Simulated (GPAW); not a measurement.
# CoSI: optical spectrum from first principles, part 2 of 2

Aim: the dielectric function of CoSI, and the optical constants that follow from it.

GPAW 26.7.0; DFT, PBE, plane-wave PAW (GPAW data sets), scalar-relativistic, RPA, optical limit.

So far. Step 2 (Ground state): There are states at the Fermi level within the smearing, so the occupations stay smeared and the carriers get a Drude term.

### 4. Dielectric function on the coarser mesh, 6×6×6

Transitions between filled and empty bands, summed over the zone, give the optical response, so mesh, band count and broadening shape it.

This step: DFT, PBE, plane-wave PAW (GPAW data sets), scalar-relativistic, RPA, optical limit (GPAW 26.7.0).

df.py

```python
from gpaw.response.df import DielectricFunction

df = DielectricFunction('full.gpw', frequencies={'type': 'nonlinear', 'domega0': 0.03, 'omega2': 8},
                        ecut=50,
                        eta=0.1,
                        nbands=30,
                        rate=0.05,
                        txt='df.txt')
for direction in ['x']:
    df.get_dielectric_function(xc='RPA', direction=direction, filename=f'df_{direction}.csv')
```

Command:

```sh
OMP_NUM_THREADS=1 python df.py
```

Numbers of over 12 decimals in the logs are rounded to 6 here.

What it wrote:

```text
Using integrator: PointIntegrator
NonLinearFrequencyDescriptor(from 0.000 to 36.000 eV, 420 points)
Nonperiodic BCs:  [False False False]
Using integrator: PointIntegrator
NonLinearFrequencyDescriptor(from 0.000 to 36.000 eV, 420 points)
Nonperiodic BCs:  [False False False]
Using integrator: PointIntegrator

Calculating chi0 body with:
    Ground state adapter containing:
    Number of spins: 2
    Number of kpoints: 216
    Number of irreducible kpoints: 68
    Number of completely occupied states: 8
    Number of partially occupied states: 12

    Linear response parametrization:
    q_c: [0.0, 0.0, 0.0]
    Number of frequency points: 420
    Planewave cutoff: 50.0
    Number of bands: 30
    Number of planewaves: 53
    Broadening (eta): 0.1

Integrating chi0 body.

Symmetries of q_c:
    Direct symmetries (Uq -> q): 2
    Indirect symmetries (TUq -> q): 2
In total 4 allowed symmetries.

68 groups of equivalent kpoints. 68.518519% reduction.

Integral kind: spectral function

Calculating chi0 optical extensions with:
    Ground state adapter containing:
    Number of spins: 2
    Number of kpoints: 216
    Number of irreducible kpoints: 68
    Number of completely occupied states: 8
    Number of partially occupied states: 12

    Linear response parametrization:
    Number of frequency points: 420
    Planewave cutoff: 50.0
    Number of bands: 30
    Number of planewaves: 53
    Broadening (eta): 0.1
Integrating chi0 head and wings.

Symmetries of q_c:
    Direct symmetries (Uq -> q): 2
    Indirect symmetries (TUq -> q): 2
In total 4 allowed symmetries.

68 groups of equivalent kpoints. 68.518519% reduction.

Integral kind: spectral function wings

Calculating drude chi0 with:
    Number of frequency points:420
    Plasma frequency decay rate: 0.05 eV

    Ground state adapter containing:
    Number of spins: 2
    Number of kpoints: 216
    Number of irreducible kpoints: 68
    Number of completely occupied states: 8
    Number of partially occupied states: 12

Symmetries of q_c:
    Direct symmetries (Uq -> q): 2
    Indirect symmetries (TUq -> q): 2
In total 4 allowed symmetries.

68 groups of equivalent kpoints. 68.518519% reduction.

Integral kind: intraband
Plasma frequency:
[[2.21+0.j   0.  -0.j   0.  -0.65j]
 [0.  -0.j   1.93-0.j   0.  +0.j  ]
 [0.  -0.65j 0.  +0.j   1.12+0.j  ]]
```

The job ended after 23 s (1 thread of Arm Neoverse V1, shared host; peak memory 0.32 GiB).

Some rows of df_x.csv (energy; Re and Im without local fields; Re and Im with them):

```text
0.000000, 1991.615660, 0.000001, 1989.838345, 0.000001
0.460735, 17.523508, 14.444794, 15.194664, 14.209648
0.943989, 3.759178, 37.418998, 4.336162, 35.869269
1.451455, -0.585575, 17.505187, -0.949647, 16.946731
1.984998, -0.219092, 14.136285, -0.187002, 13.300224
2.546682, 1.822328, 7.421017, 1.403150, 6.861722
3.138794, 2.477817, 6.170423, 2.090390, 5.746115
3.763875, -0.252653, 4.433989, -0.480881, 4.411457
4.424758, 2.322336, 4.708001, 1.927593, 4.337814
5.124608, 2.536518, 5.508995, 2.131813, 5.081803
5.866977, 2.857356, 3.160643, 2.260001, 2.817307
6.655862, 3.408156, 5.763363, 2.918053, 5.018137
7.495775, 1.465510, 3.935968, 0.731193, 3.393242
8.391833, 1.143628, 4.737698, 0.778816, 4.092627
9.349861, -0.251602, 7.414139, 0.365914, 5.590999
10.376517, -0.262600, 4.498539, 0.143317, 3.254938
11.479449, -2.095982, 3.582467, -0.972275, 3.443753
12.667487, -1.867739, 1.988202, -1.236819, 1.991714
13.950874, -1.281273, 1.196793, -0.679819, 1.084198
```

The Im ε, E ∥ x has structure finer than the step of the table below, so its rows give means over 1 eV, whole bins alone (the curve runs from 0.305 to 15.0 eV). Peaks (eV: height): 0.8: 41.1.

Sum at mesh points, not converged in k. The Im ε, E ∥ x by photon energy; means over each step:

| photon energy (eV) | Im ε, E ∥ x |
| --- | --- |
| 1 | 26.2 |
| 2 | 11.9 |
| 3 | 7.36 |
| 4 | 4.72 |
| 5 | 4.38 |
| 6 | 3.69 |
| 7 | 4.94 |
| 8 | 4.17 |
| 9 | 4.20 |
| 10 | 3.47 |
| 11 | 3.49 |
| 12 | 2.67 |
| 13 | 1.76 |
| 14 | 1.10 |

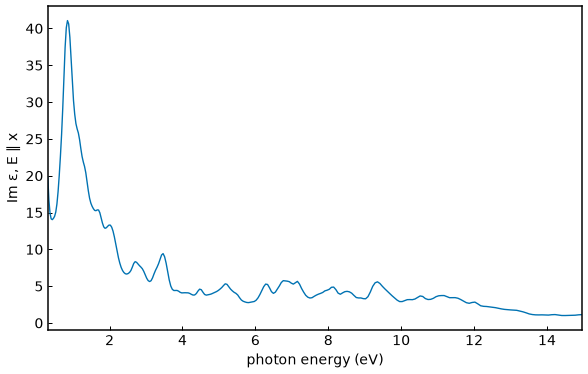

Im ε, E ∥ x, plotted against photon energy.

Values under 1 per cm are given as 1; sum at mesh points, not converged in k. Table of absorption coefficient, E ∥ x by photon energy:

| photon energy (eV) | absorption coefficient, E ∥ x (1/cm) |
| --- | --- |
| 1.99 | 5.2e5 |
| 3.98 | 5.4e5 |
| 6.02 | 4.9e5 |
| 8.03 | 1.1e6 |
| 10.03 | 1.3e6 |
| 12.02 | 1.8e6 |
| 14.04 | 1.4e6 |

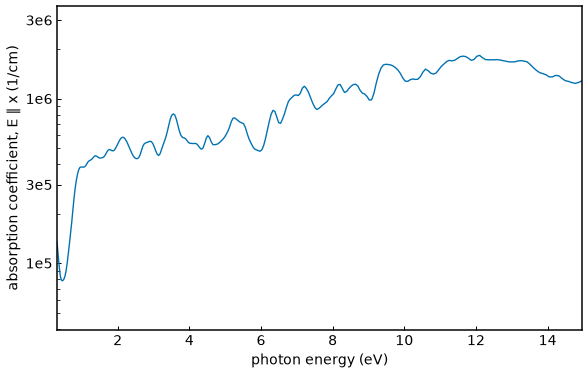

Absorption coefficient, E ∥ x against photon energy.

The loss function −Im 1/ε at q → 0, E ∥ x has structure finer than the step of the table below, so its rows give means over 1 eV, whole bins alone (the curve runs from 0.305 to 15.0 eV). Peaks (eV: height): 5.6: 0.293, 8.8: 0.287, 14.8: 0.885.

Sum at mesh points, not converged in k. Table of loss function −Im 1/ε at q → 0, E ∥ x by energy loss; means over each step:

| energy loss (eV) | loss function −Im 1/ε at q → 0, E ∥ x |
| --- | --- |
| 1 | 0.0331 |
| 2 | 0.0901 |
| 3 | 0.132 |
| 4 | 0.208 |
| 5 | 0.200 |
| 6 | 0.203 |
| 7 | 0.190 |
| 8 | 0.226 |
| 9 | 0.233 |
| 10 | 0.286 |
| 11 | 0.281 |
| 12 | 0.306 |
| 13 | 0.391 |
| 14 | 0.657 |

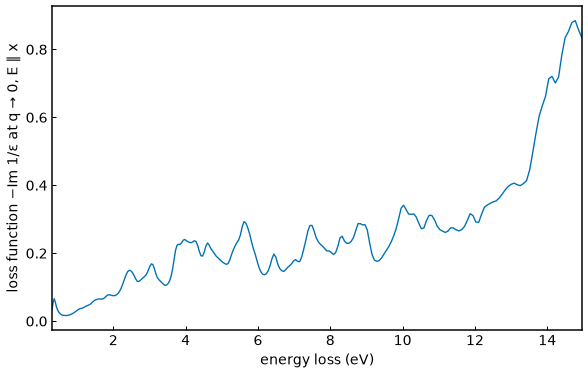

Loss function −Im 1/ε at q → 0, E ∥ x, plotted against energy loss.

The Im ε, E ∥ x has structure finer than the step of the table below, so its rows give means over 0.5 eV, whole bins alone (the curve runs from 0.305 to 15.0 eV). Peaks (eV: height): without local fields 0.85: 44.1; with local fields 0.85: 41.1.

Sum at mesh points, not converged in k. Im ε, E ∥ x against photon energy; means over each step:

| photon energy (eV) | without local fields | with local fields |
| --- | --- | --- |
| 1.0 | 33.5 | 31.9 |
| 1.5 | 18.0 | 17.3 |
| 2.0 | 13.0 | 12.4 |
| 2.5 | 7.90 | 7.40 |
| 3.0 | 7.23 | 6.74 |
| 3.5 | 7.77 | 7.41 |
| 4.0 | 4.28 | 4.18 |
| 4.5 | 4.29 | 4.06 |
| 5.0 | 4.87 | 4.56 |
| 5.5 | 4.06 | 3.79 |
| 6.0 | 3.92 | 3.40 |
| 6.5 | 5.38 | 4.79 |
| 7.0 | 5.91 | 5.50 |
| 7.5 | 4.34 | 3.80 |
| 8.0 | 5.28 | 4.45 |
| 8.5 | 4.72 | 4.07 |
| 9.0 | 5.00 | 3.73 |
| 9.5 | 6.11 | 4.81 |
| 10.0 | 4.11 | 3.14 |
| 10.5 | 4.51 | 3.38 |
| 11.0 | 4.56 | 3.54 |
| 11.5 | 3.47 | 3.32 |
| 12.0 | 2.83 | 2.65 |
| 12.5 | 2.23 | 2.13 |
| 13.0 | 1.84 | 1.78 |
| 13.5 | 1.52 | 1.30 |
| 14.0 | 1.25 | 1.10 |
| 14.5 | 1.12 | 1.04 |

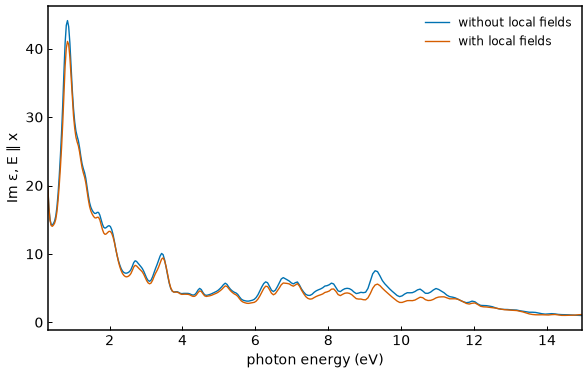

Im ε, E ∥ x against photon energy.

The reflectivity at normal incidence, E ∥ x has structure finer than the step of the table below, so its rows give means over 1 eV, whole bins alone (the curve runs from 0.305 to 15.0 eV). Peaks (eV: height): 0.9: 61.4, 3.6: 44.4, 5.2: 27.4, 7.2: 31.9, 8.2: 28.4, 9.7: 34.8, 13.5: 43.7.

Sum at mesh points, not converged in k. Reflectivity at normal incidence, E ∥ x against photon energy; means over each step:

| photon energy (eV) | reflectivity at normal incidence, E ∥ x (%) |
| --- | --- |
| 1 | 55.8 |
| 2 | 46.2 |
| 3 | 33.7 |
| 4 | 28.8 |
| 5 | 23.3 |
| 6 | 19.4 |
| 7 | 26.9 |
| 8 | 23.9 |
| 9 | 25.4 |
| 10 | 29.0 |
| 11 | 29.1 |
| 12 | 36.8 |
| 13 | 39.2 |
| 14 | 35.1 |

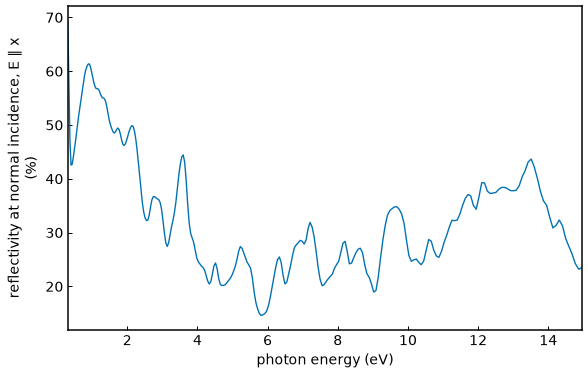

Reflectivity at normal incidence, E ∥ x against photon energy.

At chosen wavelengths:

| wavelength (nm) | n | k | R (%) | 1/α |
| --- | --- | --- | --- | --- |
| 1550 | 5.85 | 3.336 | 59.7 | 37 nm |
| 1064 | 3.63 | 3.477 | 56.7 | 24 nm |
| 800 | 2.80 | 2.780 | 49.5 | 23 nm |
| 633 | 2.57 | 2.561 | 46.7 | 20 nm |
| 532 | 1.75 | 2.120 | 42.0 | 20 nm |
| 308 | 1.56 | 1.311 | 24.6 | 19 nm |
| 248 | 1.92 | 1.168 | 22.3 | 17 nm |

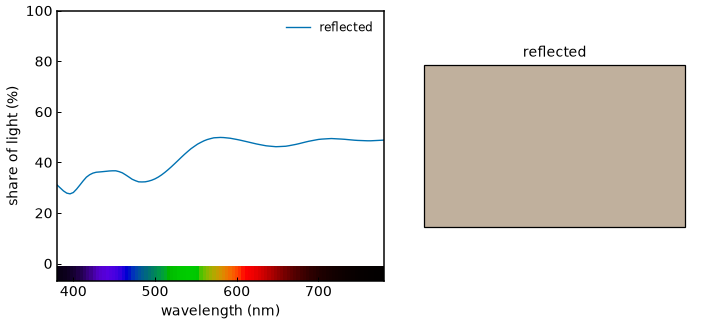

Light reflected across the visible range, with the colour that it makes of daylight (sRGB).

In reflection the computed colour is faintly yellow: x = 0.343, y = 0.353, luminous reflectivity 45 %.

### 5. Outcome

At this level (PBE, RPA) CoSI is a metal. The mesh is too coarse to trust the carriers' weight, the reflectivity or the colour to better than tens of per cent. In reflection the computed colour is faintly yellow: x = 0.343, y = 0.353, luminous reflectivity 45 %. The carriers' damping of 0.05 eV is typed, not computed; it shapes the response at the lowest energies. Spin-orbit coupling is left out although heavy atoms are present. The magnetic state comes from one start and need not be the lowest. In this version of GPAW the matrix elements of the optical limit are incomplete, which can lower ε − 1 by up to a tenth where first-row anions or d states rule, and shift it by more in d metals. GPAW's carrier term has the form −ωp²/(ω + i·rate)², which damps like twice the rate and fails at low energy, so the curves leave the lowest energies out. The sum runs over mesh points 0.34 Å⁻¹ apart with no interpolation, so peaks are partly noise of the mesh, and the Drude plasma energy, a sum over the Fermi surface, isn't converged. Besides steps told in other documents, this task had 1 step that ran out of time; those not told in a step above aren't shown.

[Machine, clock and banner lines and Python warnings are left out of the logs.]

[Logs are printed without paths, hosts, clocks, repeated set-up lines and the standing remarks that a program may print on its own settings, such as how far it seeks lower states.]

[Hosts, paths, dates, database ids (printed as entryN), source tags and the programs' standing remarks are cut or masked in the printed files.]
